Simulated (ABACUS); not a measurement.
Band-structure run, with input and output: Ti

Ti (1 atom in the cell), computed with Kohn-Sham DFT of a periodic cell, SCAN, SG15 ONCV 1.2 PBE, no spin polarisation (ABACUS 3.10.1).

The structure derives from an entry of the Crystallography Open Database. It belongs to a series of runs on one base structure; here: bands on the converged density.

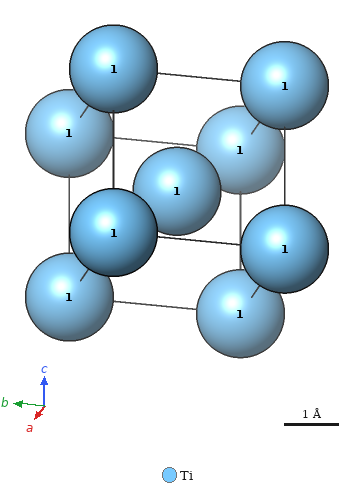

The input geometry (spheres-only view of the cell 2 times as large as that of the calculation, set on its symmetry axes, seen at an oblique angle; atoms are numbered from 1 in the order of the input).

### Input file
```
INPUT_PARAMETERS
suffix              Ti
calculation         nscf
basis_type          pw
pseudo_dir          ./
symmetry            -1
dft_functional      scan
ecutwfc             97.0
pseudo_rcut         10
nspin               1
nbands              16
ks_solver           dav
smearing_method     fd
smearing_sigma      0.00367493
scf_thr             1e-08
scf_nmax            100
mixing_type         broyden
mixing_beta         0.7
mixing_tau          1
init_chg            file
pw_diag_thr         1e-07
out_band            1
kpar                4
```

### File STRU
```
ATOMIC_SPECIES
Ti 47.8670 Ti_ONCV_PBE-1.2.upf

LATTICE_CONSTANT
1.8897261246

LATTICE_VECTORS
-1.6410000000 1.6410000000 1.6410000000
1.6410000000 -1.6410000000 1.6410000000
1.6410000000 1.6410000000 -1.6410000000

ATOMIC_POSITIONS
Cartesian

Ti
0.0
1
0.0000000000 0.0000000000 0.0000000000 1 1 1
```

### File KPT
```
K_POINTS
8
Line
0.00000000 0.00000000 0.00000000 10 // G
0.50000000 -0.50000000 0.50000000 10 // H
0.00000000 0.00000000 0.50000000 10 // N
0.00000000 0.00000000 0.00000000 10 // G
0.25000000 0.25000000 0.25000000 10 // P
0.50000000 -0.50000000 0.50000000 1 // H
0.25000000 0.25000000 0.25000000 10 // P
0.00000000 0.00000000 0.50000000 1 // N
```

Machine: 4 threads of Intel Xeon (Emerald Rapids), 16 GiB of memory available, shared host.

Launched with:
```bash
OMP_NUM_THREADS=1 mpirun -np 4 abacus > log
```

### The program's output
```
ABACUS v3.10.1

               Atomic-orbital Based Ab-initio Computation at UStc

 ------------------------------------------------------------------------------------

 READING GENERAL INFORMATION
                           global_out_dir = OUT.Ti/
                           global_in_card = INPUT
                               pseudo_dir = ./
                              orbital_dir =
                                    DSIZE = 4
                                    GSIZE = 1

 READING UNITCELL INFORMATION
                                    ntype = 1
                  lattice constant (Bohr) = 1.88973
              lattice constant (Angstrom) = 1

 READING ATOM TYPE 1
                               atom label = Ti
                      L=0, number of zeta = 1
                      L=1, number of zeta = 1
                      L=2, number of zeta = 1
             number of atom for this type = 1

                        TOTAL ATOM NUMBER = 1
CARTESIAN COORDINATES ( UNIT =       1.889726124600 Bohr ).
    atom                   x                   y                   z     mag                  vx                  vy                  vz
tauc_Ti1            0.0000000000        0.0000000000        0.0000000000  0.0000        0.0000000000        0.0000000000        0.0000000000

                          Volume (Bohr^3) = 119.284
                             Volume (A^3) = 17.676

 Lattice vectors: (Cartesian coordinate: in unit of a_0)
               -1.641              +1.641              +1.641
               +1.641              -1.641              +1.641
               +1.641              +1.641              -1.641
 Reciprocal vectors: (Cartesian coordinate: in unit of 2 pi/a_0)
                   +0           +0.304692           +0.304692
            +0.304692                  +0           +0.304692
            +0.304692           +0.304692                  +0
 The esolver type has been set to : ksdft_pw

                PAO radial cut off (Bohr) = 10

 Read in pseudopotential file is Ti_ONCV_PBE-1.2.upf
                     pseudopotential type = NC
          exchange-correlation functional = PBE
                 nonlocal core correction = 0
                        valence electrons = 12
                                     lmax = 2
                           number of zeta = 0
                     number of projectors = 6
                           L of projector = 0
                           L of projector = 0
                           L of projector = 1
                           L of projector = 1
                           L of projector = 2
                           L of projector = 2
 XC functional updated to : scan
          exchange-correlation functional = SCAN
     initial pseudo atomic orbital number = 0

 SETUP THE ELECTRONS NUMBER
            electron number of element Ti = 12
      total electron number of element Ti = 12
            AUTOSET number of electrons:  = 12
                           occupied bands = 6
                                   NBANDS = 16
                                   NLOCAL = 9

%%%%%%%%%%%%%%%%%%%%%%%%%%%%%%%%%%%%%%%%%%%%%%%%%%%%%%%%%%%%%%%%%%%%%%%%%%%%%%%%%%%%%%%%%%%%%%%%%%%%%%%%%%
 Warning: the number of valence electrons in pseudopotential > 4 for Ti: [Ar] 3d2 4s2
 Pseudopotentials with additional electrons can yield (more) accurate outcomes, but may be less efficient.
 If you're confident that your chosen pseudopotential is appropriate, you can safely ignore this warning.
%%%%%%%%%%%%%%%%%%%%%%%%%%%%%%%%%%%%%%%%%%%%%%%%%%%%%%%%%%%%%%%%%%%%%%%%%%%%%%%%%%%%%%%%%%%%%%%%%%%%%%%%%%

 SETUP THE PLANE WAVE BASIS
 energy cutoff for charge/potential (unit:Ry) = 388
            fft grid for charge/potential = [ 36, 36, 36 ]
                        fft grid division = [ 1, 1, 1 ]
        big fft grid for charge/potential = [ 36, 36, 36 ]
                                     nbxx = 46656
                                     nrxx = 46656

 SETUP PLANE WAVES FOR CHARGE/POTENTIAL
                    number of plane waves = 15587
                         number of sticks = 841

 PARALLEL PW FOR CHARGE/POTENTIAL
     PROC   COLUMNS(POT)             PW
        1            841          15587
 --------------- sum -------------------
        1            841          15587
                            number of |g| = 176
                                  max |g| = 35.0925
                                  min |g| = 0

----------- Double Check Mixing Parameters Begin ------------
mixing_type: broyden
mixing_beta: 0.7
mixing_gg0: 1
mixing_gg0_min: 0.1
mixing_ndim: 8
----------- Double Check Mixing Parameters End ------------

 SETUP K-POINTS
                                    nspin = 1
                                   nkstot = 62
K-POINTS DIRECT COORDINATES
 KPOINTS    DIRECT_X    DIRECT_Y    DIRECT_Z  WEIGHT
       1  0.00000000  0.00000000  0.00000000  1.0000
       2  0.05000000 -0.05000000  0.05000000  1.0000
       3  0.10000000 -0.10000000  0.10000000  1.0000
       4  0.15000000 -0.15000000  0.15000000  1.0000
       5  0.20000000 -0.20000000  0.20000000  1.0000
       6  0.25000000 -0.25000000  0.25000000  1.0000
       7  0.30000000 -0.30000000  0.30000000  1.0000
       8  0.35000000 -0.35000000  0.35000000  1.0000
       9  0.40000000 -0.40000000  0.40000000  1.0000
      10  0.45000000 -0.45000000  0.45000000  1.0000
      11  0.50000000 -0.50000000  0.50000000  1.0000
      12  0.45000000 -0.45000000  0.50000000  1.0000
      13  0.40000000 -0.40000000  0.50000000  1.0000
      14  0.35000000 -0.35000000  0.50000000  1.0000
      15  0.30000000 -0.30000000  0.50000000  1.0000
      16  0.25000000 -0.25000000  0.50000000  1.0000
      17  0.20000000 -0.20000000  0.50000000  1.0000
      18  0.15000000 -0.15000000  0.50000000  1.0000
      19  0.10000000 -0.10000000  0.50000000  1.0000
      20  0.05000000 -0.05000000  0.50000000  1.0000
      21  0.00000000  0.00000000  0.50000000  1.0000
      22  0.00000000  0.00000000  0.45000000  1.0000
      23  0.00000000  0.00000000  0.40000000  1.0000
      24  0.00000000  0.00000000  0.35000000  1.0000
      25  0.00000000  0.00000000  0.30000000  1.0000
      26  0.00000000  0.00000000  0.25000000  1.0000
      27  0.00000000  0.00000000  0.20000000  1.0000
      28  0.00000000  0.00000000  0.15000000  1.0000
      29  0.00000000  0.00000000  0.10000000  1.0000
      30  0.00000000  0.00000000  0.05000000  1.0000
[... 32 further k points ...]

           k-point number in this process = 16
       minimum distributed K point number = 15

[... K-POINTS CARTESIAN COORDINATES: 16 rows ...]

[... K-POINTS DIRECT COORDINATES: 16 rows ...]

 SETUP PLANE WAVES FOR WAVE FUNCTIONS
     energy cutoff for wavefunc (unit:Ry) = 97
              fft grid for wave functions = [ 36, 36, 36 ]
                    number of plane waves = 2587
                         number of sticks = 261

 PARALLEL PW FOR WAVE FUNCTIONS
     PROC   COLUMNS(POT)             PW
        1            261           2587
 --------------- sum -------------------
        1            261           2587

 SETUP NONLOCAL PSEUDOPOTENTIALS IN PLANE WAVE BASIS
 Ti non-local projectors:
 projector 1 L=0
 projector 2 L=0
 projector 3 L=1
 projector 4 L=1
 projector 5 L=2
 projector 6 L=2
      TOTAL NUMBER OF NONLOCAL PROJECTORS = 18

 Init Non-Local PseudoPotential table :
 Init Non-Local-Pseudopotential done.

                                     npwx = 1961

 -------------------------------------------
 NONSELF-CONSISTENT
 -------------------------------------------
                                 init_chg = file
 try to read charge from file
 Read in the charge density: OUT.Ti//Ti-CHARGE-DENSITY.restart
 try to read kinetic energy density from file
 Read in the kinetic energy density: OUT.Ti//Ti-TAU-DENSITY.restart

 PW ALGORITHM --------------- ION=   1  ELEC=   1--------------------------------
 k(1/62) Iter steps (avg)=15 threshold=1e-07
 k(2/62) Iter steps (avg)=23 threshold=1e-07
 k(3/62) Iter steps (avg)=14 threshold=1e-07
 k(4/62) Iter steps (avg)=12 threshold=1e-07
 k(5/62) Iter steps (avg)=11 threshold=1e-07
 k(6/62) Iter steps (avg)=18 threshold=1e-07
 k(7/62) Iter steps (avg)=22 threshold=1e-07
 k(8/62) Iter steps (avg)=17 threshold=1e-07
 k(9/62) Iter steps (avg)=13 threshold=1e-07
 k(10/62) Iter steps (avg)=12 threshold=1e-07
 k(11/62) Iter steps (avg)=11 threshold=1e-07
 k(12/62) Iter steps (avg)=12 threshold=1e-07
 k(13/62) Iter steps (avg)=12 threshold=1e-07
 k(14/62) Iter steps (avg)=14 threshold=1e-07
 k(15/62) Iter steps (avg)=15 threshold=1e-07
 k(16/62) Iter steps (avg)=15 threshold=1e-07
[... levels at 16 k points of this process ...]

 Density error is 0.00000000000
                          Error Threshold = 1.00000000000e-07
----------------------------------------------------------
     Energy           Rydberg                 eV
----------------------------------------------------------
 E_KohnSham     -115.4458601956      -1570.7215091710
 E_KS(sigma->0) -115.4456482827      -1570.7186259485
 E_Harris       -115.4458601956      -1570.7215091710
 E_band         -12.9409433851       -176.0705675327
 E_one_elec     -39.9278558350       -543.2463482786
 E_Hartree      23.2396106275        316.1911238359
 E_xc           -14.2614219487       -194.0366000839
 E_Ewald        -84.4957692137       -1149.6239181993
 E_entropy(-TS) -0.0004238257        -0.0057664450
 E_descf        0.0000000000         0.0000000000
 E_exx          0.0000000000         0.0000000000
 E_Fermi        0.9680467754         13.1709520753
----------------------------------------------------------

 charge density convergence is achieved
 final etot is -1570.7215092 eV
 EFERMI = 13.170952075 eV

 STATE ENERGY(eV) AND OCCUPATIONS    NSPIN == 1
 1/16 kpoint (Cartesian) = 0.0000 0.0000 0.0000 (1961 pws)
       1       -46.5435      0.0322581
       2       -21.1698      0.0322581
       3       -21.1698      0.0322581
       4       -21.1698      0.0322581
       5        6.72767      0.0322581
       6        14.2308    2.00972e-11
       7        14.2308    2.00972e-11
       8        14.2308    2.00972e-11
       9        16.0679    2.21636e-27
      10        16.0679    2.21636e-27
      11        30.9303        0.00000
      12        30.9303        0.00000
      13        30.9303        0.00000
      14        37.0690        0.00000
      15        37.0690        0.00000
      16        40.5147        0.00000

 2/16 kpoint (Cartesian) = 0.0000 0.030469 0.0000 (1925 pws)
       1       -46.5377      0.0322581
       2       -21.1918      0.0322581
       3       -21.1798      0.0322581
       4       -21.1798      0.0322581
       5        6.90151      0.0322581
       6        14.2109    2.99228e-11
       7        14.2109    2.99228e-11
       8        14.2968    5.36512e-12
       9        15.9095    5.26684e-26
      10        16.1247    7.11948e-28
      11        30.5632        0.00000
      12        31.0860        0.00000
      13        31.0860        0.00000
      14        35.8133        0.00000
      15        37.9017        0.00000
      16        38.6964        0.00000

 3/16 kpoint (Cartesian) = 0.0000 0.060938 0.0000 (1933 pws)
       1       -46.5211      0.0322581
       2       -21.2525      0.0322581
       3       -21.2092      0.0322581
       4       -21.2092      0.0322581
       5        7.40655      0.0322581
       6        14.1727    6.41883e-11
       7        14.1727    6.41883e-11
       8        14.4906    1.11224e-13
       9        15.4617    4.09136e-22
      10        16.2774    3.35872e-29
      11        29.8584        0.00000
      12        31.3610        0.00000
      13        31.3610        0.00000
      14        33.6466        0.00000
      15        37.2397        0.00000
      16        37.2397        0.00000

 4/16 kpoint (Cartesian) = 0.0000 0.091408 0.0000 (1934 pws)
       1       -46.4959      0.0322581
       2       -21.3369      0.0322581
       3       -21.2555      0.0322581
       4       -21.2555      0.0322581
       5        8.19192      0.0322581
       6        14.1694    6.85889e-11
       7        14.1694    6.85889e-11
       8        14.7980    2.37879e-16
       9        14.7992    2.32392e-16
      10        16.4767    6.23677e-31
      11        29.2364        0.00000
      12        31.1183        0.00000
      13        31.1183        0.00000
      14        31.5726        0.00000
      15        36.7700        0.00000
      16        36.7700        0.00000

 5/16 kpoint (Cartesian) = 0.0000 0.12188 0.0000 (1942 pws)
       1       -46.4652      0.0322581
       2       -21.4265      0.0322581
       3       -21.3150      0.0322581
       4       -21.3150      0.0322581
       5        9.16392      0.0322581
       6        14.0164    1.46315e-09
       7        14.2617    1.08226e-11
       8        14.2617    1.08226e-11
       9        15.2002    7.63242e-20
      10        16.6655    1.42951e-32
      11        28.8071        0.00000
      12        29.9356        0.00000
      13        29.9478        0.00000
      14        29.9478        0.00000
      15        37.6333        0.00000
      16        37.6333        0.00000

 6/16 kpoint (Cartesian) = 0.0000 0.15235 0.0000 (1934 pws)
       1       -46.4327      0.0322581
       2       -21.5045      0.0322581
       3       -21.3822      0.0322581
       4       -21.3822      0.0322581
       5        10.1617      0.0322581
       6        13.2134     0.00966061
       7        14.4991    9.38302e-14
       8        14.4991    9.38302e-14
       9        15.6620    7.43991e-24
      10        16.8558    3.18260e-34
      11        28.2805        0.00000
      12        28.2805        0.00000
      13        28.5533        0.00000
      14        28.9141        0.00000
      15        39.3292        0.00000
      16        39.3292        0.00000

[... levels at 10 further k points ...]

 --------------------------------------------
 !FINAL_ETOT_IS -1570.721509170976 eV
 --------------------------------------------

 Output bands in file: OUT.Ti/BANDS_1.dat
```

### Standard output
```
ABACUS v3.10.1

               Atomic-orbital Based Ab-initio Computation at UStc

 dft_functional readin is: scan
 dft_functional in pseudopot file is: PBE
 Please make sure this is what you need

%%%%%%%%%%%%%%%%%%%%%%%%%%%%%%%%%%%%%%%%%%%%%%%%%%%%%%%%%%%%%%%%%%%%%%%%%%%%%%%%%%%%%%%%%%%%%%%%%%%%%%%%%
 Warning: the number of valence electrons in pseudopotential > 4 for Ti: [Ar] 3d2 4s2
 Pseudopotentials with additional electrons can yield (more) accurate outcomes, but may be less efficient.
 If you're confident that your chosen pseudopotential is appropriate, you can safely ignore this warning.
%%%%%%%%%%%%%%%%%%%%%%%%%%%%%%%%%%%%%%%%%%%%%%%%%%%%%%%%%%%%%%%%%%%%%%%%%%%%%%%%%%%%%%%%%%%%%%%%%%%%%%%%%

 UNIFORM GRID DIM        : 36 * 36 * 36
 UNIFORM GRID DIM(BIG)   : 36 * 36 * 36
 ---------------------------------------------------------
 ---------------------------------------------------------
 SPIN    KPOINTS         PROCESSORS  THREADS
 1       62              4           4
 ---------------------------------------------------------
 Use plane wave basis
 ---------------------------------------------------------
 ELEMENT NATOM       XC
 Ti      1
 ---------------------------------------------------------
 Initial plane wave basis and FFT box
 ---------------------------------------------------------
 -------------------------------------------
 NONSELF-CONSISTENT :
 -------------------------------------------
 START CHARGE      : file
 ITER       ETOT/eV          EDIFF/eV         DRHO         DKIN     TIME/s
 DA1     -1.57072151e+03   0.00000000e+00   0.0000e+00   0.0000e+00   9.04
```

### Results in brief

```json
{"quantity": "outcome", "value": "converged"}
{"quantity": "space group (tolerance 0.01 Å)", "value": "Im-3m (229)"}
{"quantity": "electrons treated", "value": "12"}
{"quantity": "Fermi energy of the self-consistent step", "value": "13.114 eV"}
{"quantity": "wall time", "value": "9.5 s (CPU time 37 s)"}
{"quantity": "peak memory", "value": "0.36 GiB"}
```
